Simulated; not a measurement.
**Geometry relaxation, with input and output: Ti14Sn (part 1 of 3)**

- system: Ti14Sn (defect cell, 15 atoms in the cell)
- method: DFT PBE, scalar-relativistic, plane waves, PAW, no spin polarisation

The structure derives from an entry of the Crystallography Open Database. It belongs to a series of runs on one base structure; here: Sn on a Ti site beside a Ti vacancy, charge +0, atoms relaxed. Figures and captions count atoms from 1; the log counts them from 0 in places.

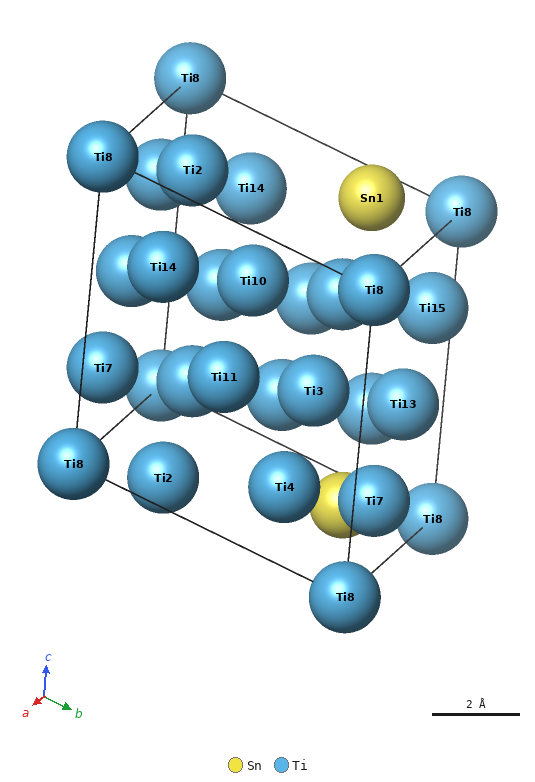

Figure 1. The starting structure (spheres-only view of the cell of the calculation, seen slightly off an axis; atoms are numbered from 1 in the order of the input).

The input:
```yaml
crystal:
  lattice:
    - [4.112035046, 4.112035046, -4.112035046]
    - [-4.112035046, -4.112035046, -4.112035046]
    - [-4.112035046, 4.112035046, 4.112035046]
  atoms:
    - { symbol: Sn, position: [0.25, 0.75, 0.0] }
    - { symbol: Ti, position: [0.75, 0.25, 0.0] }
    - { symbol: Ti, position: [0.75, 0.75, 0.5] }
    - { symbol: Ti, position: [0.0, 0.75, 0.25] }
    - { symbol: Ti, position: [0.25, 0.5, 0.25] }
    - { symbol: Ti, position: [0.5, 0.25, 0.25] }
    - { symbol: Ti, position: [0.75, 0.0, 0.25] }
    - { symbol: Ti, position: [0.0, 0.0, 0.0] }
    - { symbol: Ti, position: [0.5, 0.75, 0.75] }
    - { symbol: Ti, position: [0.75, 0.5, 0.75] }
    - { symbol: Ti, position: [0.0, 0.5, 0.5] }
    - { symbol: Ti, position: [0.25, 0.25, 0.5] }
    - { symbol: Ti, position: [0.5, 0.0, 0.5] }
    - { symbol: Ti, position: [0.0, 0.25, 0.75] }
    - { symbol: Ti, position: [0.25, 0.0, 0.75] }
basis:
  ecutwfc: 420
  xc_grid: 2
kpoints:
  mp_grid: { grid: [4, 4, 4], shift: [0.5, 0.5, 0.5] }
hamiltonian:
  xc: pbe
scf:
  occupations: { method: gaussian, width: 0.1 }
output:
  forces: true
  stress: false
  eigenvalues: true
  write_density: true
  write_potential: true
  elf: true
  volumetric_format: npy
relax:
  adjacent_minimum: "off"
  f_tol: 0.02
  max_steps: 60
```

Launched with:
```bash
dft run input.yaml --threads 4 --pin off --max-ram 10240MiB --backend cpu --events-out ev --progress --plain --runs-dir out
```

Output:
```
Engine: dft, aarch64-unknown-linux-gnu
Pseudopotentials: kind: paw
Pseudopotential: Sn, paw, valence charge 14, recommended cutoff 420 eV (normal), Sn.paw
Pseudopotential: Ti, paw, valence charge 12, recommended cutoff 420 eV (normal), Ti.paw
Functional definition: PBE
  parameter kappa = 0.804
  parameter beta = 0.06672455060314922
  exchange = pbe_x(kappa = kappa, mu = beta*pi^2/3)
  correlation = pbe_c(beta = beta)
Crystal: 15 atoms, lattice volume = 278.119 Å³
Basis set: ecut = 420 eV, 5425 PW (Γ), exchange–correlation on 96×96×96 points (8 copies of the dense FFT grid, shifted against one another)
Bands: 110, of which v1, the nominal top of the filled ones, is band 91 counted from 1 (90 counted from 0)
Symmetry: 4 space group operations
Space group: Fmm2 (ITA 42), of the structure as read, at distance tolerance 6.5e-5 Å
k-points: 15 of 64 (time reversal used)
Non-local potential: Sn, projectors of the file, l = 0: 2, l = 1: 2, l = 2: 2, l = 3: 2
Non-local potential: Ti, projectors of the file, l = 0: 3, l = 1: 2, l = 2: 3, l = 3: 1
PAW form: soft (Blöchl's): semilocal exchange-correlation on the pseudo side does not see the compensation charge
PAW one-centre angular grid: Sn, 590 points (default); XC on 64 Gauss nodes
PAW one-centre angular grid: Ti, 590 points (default); XC on 64 Gauss nodes
Initial density: superposition of atomic densities (neutral atoms: chi_scale 0, normalization atom), corrected by the library's trained network
Initial wavefunctions: pseudopotential atomic-orbital guess
Functional: x = pbe(κ = 0.804, μ = 0.2195149727645171), c = pbe(β = 0.06672455060314922)
SCF iter   1: F=—  HF=-41017.924257 eV  |F-HF|=—  |Δ(HF+E_count)|=         —  Δρ=5.08e-3  dr2=1.07e-1  ethr=1.77e-3  ⟨swp⟩=8.1  Hψ=7271  notcnv=0
preconditioner: auto → Kerker (q_TF=auto, 2.542 Å⁻¹)  [metal: Δε(μ)=0.017 eV  Ē_g=2.557 eV  σ=0.100 eV  W_gap=0.09  n_scr=78 (ndim 8)  ℏωp=17.2 eV  f_vac=0.000  D(μ)=24.42/eV (n_scr^D=320)]
SCF iter   2: F=—  HF=-41017.920701 eV  |F-HF|=—  |Δ(HF+E_count)|=   3.56e-3  Δρ=2.58e-3  dr2=2.63e-2  ethr=5.85e-5  ⟨swp⟩=2.0  Hψ=2051  notcnv=0
SCF iter   3: F=—  HF=-41017.919284 eV  |F-HF|=—  |Δ(HF+E_count)|=   1.42e-3  Δρ=6.09e-4  dr2=2.32e-3  ethr=1.45e-5  ⟨swp⟩=2.0  Hψ=1966  notcnv=0
SCF iter   4: F=—  HF=-41017.918890 eV  |F-HF|=—  |Δ(HF+E_count)|=   3.94e-4  Δρ=2.22e-4  dr2=3.75e-4  ethr=1.27e-6  ⟨swp⟩=2.0  Hψ=1985  notcnv=0
SCF iter   5: F=—  HF=-41017.918840 eV  |F-HF|=—  |Δ(HF+E_count)|=   5.00e-5  Δρ=1.10e-4  dr2=7.70e-5  ethr=2.06e-7  ⟨swp⟩=2.0  Hψ=1976  notcnv=0
SCF iter   6: F=-41017.918832 eV  HF=-41017.918833 eV  |F-HF|=4.91e-7  |Δ(HF+E_count)|=   7.53e-6  Δρ=3.43e-5  dr2=5.70e-6  ethr=5.49e-9  ⟨swp⟩=15.6  Hψ=12920  notcnv=0
SCF 1 converged in 6 iterations: F = -41017.918832 eV  dr2 = 5.70e-6
  greatest PAW one-centre occupation: 0.999 electrons in one spin orbital (limit 2), on the Ti atom at site 1 (counted from 0), in its partial waves of l = 0
relax step   1: F+E_penalty+E_count = -41017.91883226 eV  Δ(F+E_penalty+E_count) = +0.000e0 eV  max|allowed force component| = 3.769e-1 eV/Å  Δτ_max = 0.0000 Å  (6 SCF iters, dr2 threshold 1.00e-5 eV, accepted)
Initial density: handed on by an earlier stage of this run
Initial wavefunctions: those handed on with the density
iter 1 solved again at ethr=1.90e-3 eV; its pass at ethr=3.10e-3 eV (dr2=3.46e0 eV) is discarded
SCF iter   1: F=—  HF=-41018.384402 eV  |F-HF|=—  |Δ(HF+E_count)|=         —  Δρ=1.95e-2  dr2=3.48e0  ethr=1.90e-3  ⟨swp⟩=1.0  Hψ=5816  notcnv=0  defer=75
preconditioner: auto → Kerker (q_TF=auto, 2.542 Å⁻¹)  [metal: Δε(μ)=0.018 eV  Ē_g=2.557 eV  σ=0.100 eV  W_gap=0.10  n_scr=78 (ndim 8)  ℏωp=17.2 eV  f_vac=0.002  D(μ)=22.91/eV (n_scr^D=248)]
SCF iter   2: F=—  HF=-41018.122231 eV  |F-HF|=—  |Δ(HF+E_count)|=   2.62e-1  Δρ=8.20e-3  dr2=7.95e-1  ethr=1.90e-3  ⟨swp⟩=2.0  Hψ=1698  notcnv=0  defer=75
SCF iter   3: F=—  HF=-41018.014223 eV  |F-HF|=—  |Δ(HF+E_count)|=   1.08e-1  Δρ=2.16e-3  dr2=5.47e-2  ethr=4.37e-4  ⟨swp⟩=2.0  Hψ=2112  notcnv=0  defer=85
SCF iter   4: F=—  HF=-41018.006464 eV  |F-HF|=—  |Δ(HF+E_count)|=   7.76e-3  Δρ=5.76e-4  dr2=1.48e-3  ethr=3.01e-5  ⟨swp⟩=2.0  Hψ=2106  notcnv=0  defer=85
SCF iter   5: F=—  HF=-41018.006156 eV  |F-HF|=—  |Δ(HF+E_count)|=   3.08e-4  Δρ=2.29e-4  dr2=3.20e-4  ethr=8.11e-7  ⟨swp⟩=2.0  Hψ=2004  notcnv=0  defer=92
SCF iter   6: F=—  HF=-41018.006116 eV  |F-HF|=—  |Δ(HF+E_count)|=   3.96e-5  Δρ=8.09e-5  dr2=5.02e-5  ethr=1.76e-7  ⟨swp⟩=2.0  Hψ=2005  notcnv=0  defer=92
SCF iter   7: F=—  HF=-41018.006113 eV  |F-HF|=—  |Δ(HF+E_count)|=   3.25e-6  Δρ=3.44e-5  dr2=9.02e-6  ethr=4.88e-9  ⟨swp⟩=18.5  Hψ=14845  notcnv=0
SCF iter   8: F=-41018.006112 eV  HF=-41018.006113 eV  |F-HF|=8.64e-7  |Δ(HF+E_count)|=   1.11e-8  Δρ=1.60e-5  dr2=1.32e-6  ethr=4.88e-9  ⟨swp⟩=11.0  Hψ=12887  notcnv=0
SCF 2 converged in 8 iterations: F = -41018.006112 eV  dr2 = 1.32e-6
relax step   2: F+E_penalty+E_count = -41018.00611195 eV  Δ(F+E_penalty+E_count) = -8.728e-2 eV  max|allowed force component| = 4.104e-1 eV/Å  Δτ_max = 0.1363 Å  (8 SCF iters, dr2 threshold 8.88e-6 eV, accepted)
SCF iter   1: F=—  HF=-41018.118371 eV  |F-HF|=—  |Δ(HF+E_count)|=         —  Δρ=7.43e-3  dr2=5.03e-1  ethr=2.26e-3  ⟨swp⟩=3.3  Hψ=2912  notcnv=0  defer=86
preconditioner: auto → Kerker (q_TF=auto, 2.542 Å⁻¹)  [metal: Δε(μ)=0.003 eV  Ē_g=2.572 eV  σ=0.100 eV  W_gap=0.02  n_scr=78 (ndim 8)  ℏωp=17.2 eV  f_vac=0.002  D(μ)=22.60/eV (n_scr^D=248)]
SCF iter   2: F=—  HF=-41018.086763 eV  |F-HF|=—  |Δ(HF+E_count)|=   3.16e-2  Δρ=2.88e-3  dr2=9.16e-2  ethr=2.77e-4  ⟨swp⟩=1.1  Hψ=1909  notcnv=0  defer=83
SCF iter   3: F=—  HF=-41018.076323 eV  |F-HF|=—  |Δ(HF+E_count)|=   1.04e-2  Δρ=7.49e-4  dr2=5.44e-3  ethr=5.03e-5  ⟨swp⟩=2.0  Hψ=1907  notcnv=0  defer=83
SCF iter   4: F=—  HF=-41018.075056 eV  |F-HF|=—  |Δ(HF+E_count)|=   1.27e-3  Δρ=1.91e-4  dr2=2.56e-4  ethr=2.99e-6  ⟨swp⟩=2.0  Hψ=2022  notcnv=0  defer=83
SCF iter   5: F=—  HF=-41018.075020 eV  |F-HF|=—  |Δ(HF+E_count)|=   3.67e-5  Δρ=7.20e-5  dr2=2.42e-5  ethr=1.41e-7  ⟨swp⟩=2.0  Hψ=2043  notcnv=0  defer=83
SCF iter   6: F=-41018.075015 eV  HF=-41018.075016 eV  |F-HF|=9.44e-7  |Δ(HF+E_count)|=   3.64e-6  Δρ=2.10e-5  dr2=2.55e-6  ethr=5.79e-9  ⟨swp⟩=17.5  Hψ=14360  notcnv=0
SCF 3 converged in 6 iterations: F = -41018.075015 eV  dr2 = 2.55e-6
relax step   3: F+E_penalty+E_count = -41018.07501508 eV  Δ(F+E_penalty+E_count) = -6.890e-2 eV  max|allowed force component| = 6.724e-2 eV/Å  Δτ_max = 0.0469 Å  (6 SCF iters, dr2 threshold 1.05e-5 eV, accepted)
iter 1 solved again at ethr=2.48e-4 eV; its pass at ethr=3.10e-3 eV (dr2=4.52e-1 eV) is discarded
SCF iter   1: F=—  HF=-41018.130372 eV  |F-HF|=—  |Δ(HF+E_count)|=         —  Δρ=6.99e-3  dr2=4.49e-1  ethr=2.48e-4  ⟨swp⟩=1.1  Hψ=5007  notcnv=0  defer=72
preconditioner: auto → Kerker (q_TF=auto, 2.542 Å⁻¹)  [metal: Δε(μ)=0.013 eV  Ē_g=2.568 eV  σ=0.100 eV  W_gap=0.07  n_scr=78 (ndim 8)  ℏωp=17.2 eV  f_vac=0.002  D(μ)=21.44/eV (n_scr^D=224)]
SCF iter   2: F=—  HF=-41018.103125 eV  |F-HF|=—  |Δ(HF+E_count)|=   2.72e-2  Δρ=3.03e-3  dr2=8.71e-2  ethr=2.47e-4  ⟨swp⟩=1.0  Hψ=1574  notcnv=0  defer=72
SCF iter   3: F=—  HF=-41018.094741 eV  |F-HF|=—  |Δ(HF+E_count)|=   8.38e-3  Δρ=7.42e-4  dr2=2.64e-3  ethr=4.79e-5  ⟨swp⟩=2.0  Hψ=1961  notcnv=0  defer=72
SCF iter   4: F=—  HF=-41018.094298 eV  |F-HF|=—  |Δ(HF+E_count)|=   4.42e-4  Δρ=1.74e-4  dr2=1.83e-4  ethr=1.45e-6  ⟨swp⟩=2.0  Hψ=2110  notcnv=0  defer=72
SCF iter   5: F=—  HF=-41018.094273 eV  |F-HF|=—  |Δ(HF+E_count)|=   2.52e-5  Δρ=5.49e-5  dr2=1.55e-5  ethr=1.01e-7  ⟨swp⟩=2.0  Hψ=1999  notcnv=0  defer=72
SCF iter   6: F=—  HF=-41018.094091 eV  |F-HF|=—  |Δ(HF+E_count)|=   1.82e-4  Δρ=2.03e-5  dr2=2.61e-6  ethr=8.52e-9  ⟨swp⟩=2.0  Hψ=2201  notcnv=0  defer=72
SCF iter   7: F=—  HF=-41018.094091 eV  |F-HF|=—  |Δ(HF+E_count)|=   1.32e-7  Δρ=8.45e-6  dr2=4.84e-7  ethr=1.43e-9  ⟨swp⟩=2.1  Hψ=2129  notcnv=0  defer=72
SCF iter   8: F=-41018.094091 eV  HF=-41018.094091 eV  |F-HF|=6.24e-8  |Δ(HF+E_count)|=   3.46e-9  Δρ=3.99e-6  dr2=9.82e-8  ethr=5.49e-11  ⟨swp⟩=16.9  Hψ=11052  notcnv=0
SCF 4 converged in 8 iterations: F = -41018.094091 eV  dr2 = 9.82e-8
relax step   4: F+E_penalty+E_count = -41018.09409109 eV  Δ(F+E_penalty+E_count) = -1.908e-2 eV  max|allowed force component| = 6.802e-2 eV/Å  Δτ_max = 0.0679 Å  (8 SCF iters, accepted)
SCF iter   1: F=—  HF=-41018.112304 eV  |F-HF|=—  |Δ(HF+E_count)|=         —  Δρ=5.36e-3  dr2=2.68e-1  ethr=8.70e-4  ⟨swp⟩=4.0  Hψ=3064  notcnv=0  defer=70
preconditioner: auto → Kerker (q_TF=auto, 2.542 Å⁻¹)  [metal: Δε(μ)=0.005 eV  Ē_g=2.567 eV  σ=0.100 eV  W_gap=0.03  n_scr=78 (ndim 8)  ℏωp=17.2 eV  f_vac=0.001  D(μ)=21.54/eV (n_scr^D=248)]
SCF iter   2: F=—  HF=-41018.097715 eV  |F-HF|=—  |Δ(HF+E_count)|=   1.46e-2  Δρ=2.17e-3  dr2=4.94e-2  ethr=1.47e-4  ⟨swp⟩=1.0  Hψ=1905  notcnv=0  defer=70
SCF iter   3: F=—  HF=-41018.093675 eV  |F-HF|=—  |Δ(HF+E_count)|=   4.04e-3  Δρ=5.67e-4  dr2=1.62e-3  ethr=2.71e-5  ⟨swp⟩=2.0  Hψ=1810  notcnv=0  defer=70
SCF iter   4: F=—  HF=-41018.093466 eV  |F-HF|=—  |Δ(HF+E_count)|=   2.09e-4  Δρ=1.59e-4  dr2=1.63e-4  ethr=8.89e-7  ⟨swp⟩=2.0  Hψ=2041  notcnv=0  defer=70
SCF iter   5: F=—  HF=-41018.093436 eV  |F-HF|=—  |Δ(HF+E_count)|=   2.98e-5  Δρ=4.86e-5  dr2=1.21e-5  ethr=8.93e-8  ⟨swp⟩=2.0  Hψ=2020  notcnv=0  defer=70
SCF iter   6: F=—  HF=-41018.093259 eV  |F-HF|=—  |Δ(HF+E_count)|=   1.77e-4  Δρ=1.61e-5  dr2=1.63e-6  ethr=6.65e-9  ⟨swp⟩=2.0  Hψ=2054  notcnv=0  defer=70
SCF iter   7: F=—  HF=-41018.093259 eV  |F-HF|=—  |Δ(HF+E_count)|=   7.14e-8  Δρ=6.54e-6  dr2=3.13e-7  ethr=8.93e-10  ⟨swp⟩=2.0  Hψ=2032  notcnv=0  defer=70
SCF iter   8: F=-41018.093259 eV  HF=-41018.093259 eV  |F-HF|=2.47e-8  |Δ(HF+E_count)|=   7.79e-9  Δρ=2.90e-6  dr2=5.53e-8  ethr=5.49e-11  ⟨swp⟩=16.6  Hψ=10617  notcnv=0
SCF 5 converged in 8 iterations: F = -41018.093259 eV  dr2 = 5.53e-8
relax step   5: F+E_penalty+E_count = -41018.09325887 eV  Δ(F+E_penalty+E_count) = +8.322e-4 eV  max|allowed force component| = 1.641e-1 eV/Å  Δτ_max = 0.0536 Å  (8 SCF iters, rejected (line search))
SCF iter   1: F=—  HF=-41018.106768 eV  |F-HF|=—  |Δ(HF+E_count)|=         —  Δρ=3.06e-3  dr2=8.68e-2  ethr=5.49e-4  ⟨swp⟩=2.4  Hψ=2676  notcnv=0  defer=75
preconditioner: auto → Kerker (q_TF=auto, 2.542 Å⁻¹)  [metal: Δε(μ)=0.011 eV  Ē_g=2.565 eV  σ=0.100 eV  W_gap=0.06  n_scr=78 (ndim 8)  ℏωp=17.2 eV  f_vac=0.002  D(μ)=20.96/eV (n_scr^D=224)]
SCF iter   2: F=—  HF=-41018.102010 eV  |F-HF|=—  |Δ(HF+E_count)|=   4.76e-3  Δρ=1.23e-3  dr2=1.50e-2  ethr=4.77e-5  ⟨swp⟩=1.1  Hψ=1911  notcnv=0  defer=69
SCF iter   3: F=—  HF=-41018.100754 eV  |F-HF|=—  |Δ(HF+E_count)|=   1.26e-3  Δρ=3.15e-4  dr2=4.56e-4  ethr=8.25e-6  ⟨swp⟩=2.0  Hψ=1797  notcnv=0  defer=69
SCF iter   4: F=—  HF=-41018.100691 eV  |F-HF|=—  |Δ(HF+E_count)|=   6.39e-5  Δρ=6.35e-5  dr2=2.09e-5  ethr=2.51e-7  ⟨swp⟩=2.0  Hψ=2043  notcnv=0  defer=69
SCF iter   5: F=—  HF=-41018.100519 eV  |F-HF|=—  |Δ(HF+E_count)|=   1.71e-4  Δρ=2.12e-5  dr2=1.90e-6  ethr=1.15e-8  ⟨swp⟩=2.0  Hψ=2059  notcnv=0  defer=69
SCF iter   6: F=—  HF=-41018.100519 eV  |F-HF|=—  |Δ(HF+E_count)|=   2.56e-7  Δρ=6.37e-6  dr2=1.87e-7  ethr=1.04e-9  ⟨swp⟩=2.0  Hψ=2063  notcnv=0  defer=69
SCF iter   7: F=-41018.100519 eV  HF=-41018.100519 eV  |F-HF|=1.22e-8  |Δ(HF+E_count)|=   1.68e-8  Δρ=2.19e-6  dr2=2.89e-8  ethr=5.49e-11  ⟨swp⟩=16.1  Hψ=10872  notcnv=0
SCF 6 converged in 7 iterations: F = -41018.100519 eV  dr2 = 2.89e-8
relax step   6: F+E_penalty+E_count = -41018.10051909 eV  Δ(F+E_penalty+E_count) = -6.428e-3 eV  max|allowed force component| = 3.255e-2 eV/Å  Δτ_max = 0.0263 Å  (7 SCF iters, accepted)
SCF iter   1: F=—  HF=-41018.118130 eV  |F-HF|=—  |Δ(HF+E_count)|=         —  Δρ=4.72e-3  dr2=1.96e-1  ethr=1.31e-3  ⟨swp⟩=3.9  Hψ=2983  notcnv=0  defer=79
preconditioner: auto → Kerker (q_TF=auto, 2.542 Å⁻¹)  [metal: Δε(μ)=0.008 eV  Ē_g=2.571 eV  σ=0.100 eV  W_gap=0.05  n_scr=78 (ndim 8)  ℏωp=17.2 eV  f_vac=0.002  D(μ)=19.99/eV (n_scr^D=224)]
SCF iter   2: F=—  HF=-41018.107067 eV  |F-HF|=—  |Δ(HF+E_count)|=   1.11e-2  Δρ=1.94e-3  dr2=3.55e-2  ethr=1.08e-4  ⟨swp⟩=1.0  Hψ=1905  notcnv=0  defer=79
SCF iter   3: F=—  HF=-41018.104066 eV  |F-HF|=—  |Δ(HF+E_count)|=   3.00e-3  Δρ=5.02e-4  dr2=1.17e-3  ethr=1.95e-5  ⟨swp⟩=2.0  Hψ=1800  notcnv=0  defer=79
SCF iter   4: F=—  HF=-41018.103919 eV  |F-HF|=—  |Δ(HF+E_count)|=   1.47e-4  Δρ=1.44e-4  dr2=1.16e-4  ethr=6.41e-7  ⟨swp⟩=2.0  Hψ=2106  notcnv=0  defer=79
SCF iter   5: F=—  HF=-41018.103897 eV  |F-HF|=—  |Δ(HF+E_count)|=   2.20e-5  Δρ=4.37e-5  dr2=9.58e-6  ethr=6.35e-8  ⟨swp⟩=2.0  Hψ=2031  notcnv=0  defer=79
SCF iter   6: F=—  HF=-41018.103690 eV  |F-HF|=—  |Δ(HF+E_count)|=   2.07e-4  Δρ=1.46e-5  dr2=1.33e-6  ethr=5.26e-9  ⟨swp⟩=2.0  Hψ=2028  notcnv=0  defer=79
SCF iter   7: F=—  HF=-41018.103690 eV  |F-HF|=—  |Δ(HF+E_count)|=   1.85e-8  Δρ=6.45e-6  dr2=2.78e-7  ethr=7.30e-10  ⟨swp⟩=2.0  Hψ=1999  notcnv=0  defer=79
SCF iter   8: F=-41018.103690 eV  HF=-41018.103690 eV  |F-HF|=2.02e-8  |Δ(HF+E_count)|=   6.33e-9  Δρ=2.76e-6  dr2=4.43e-8  ethr=5.49e-11  ⟨swp⟩=16.6  Hψ=10663  notcnv=0
SCF 7 converged in 8 iterations: F = -41018.103690 eV  dr2 = 4.43e-8
relax step   7: F+E_penalty+E_count = -41018.10368975 eV  Δ(F+E_penalty+E_count) = -3.171e-3 eV  max|allowed force component| = 3.070e-2 eV/Å  Δτ_max = 0.0559 Å  (8 SCF iters, accepted)
```

Timing: the PBE relaxation behind this (15 atoms in its input) needed 2.6 min (wall time) on 4 threads of Arm Neoverse V2, with a peak memory of 1.1 GiB. The host was shared, so the time is rough. The program was a development build.
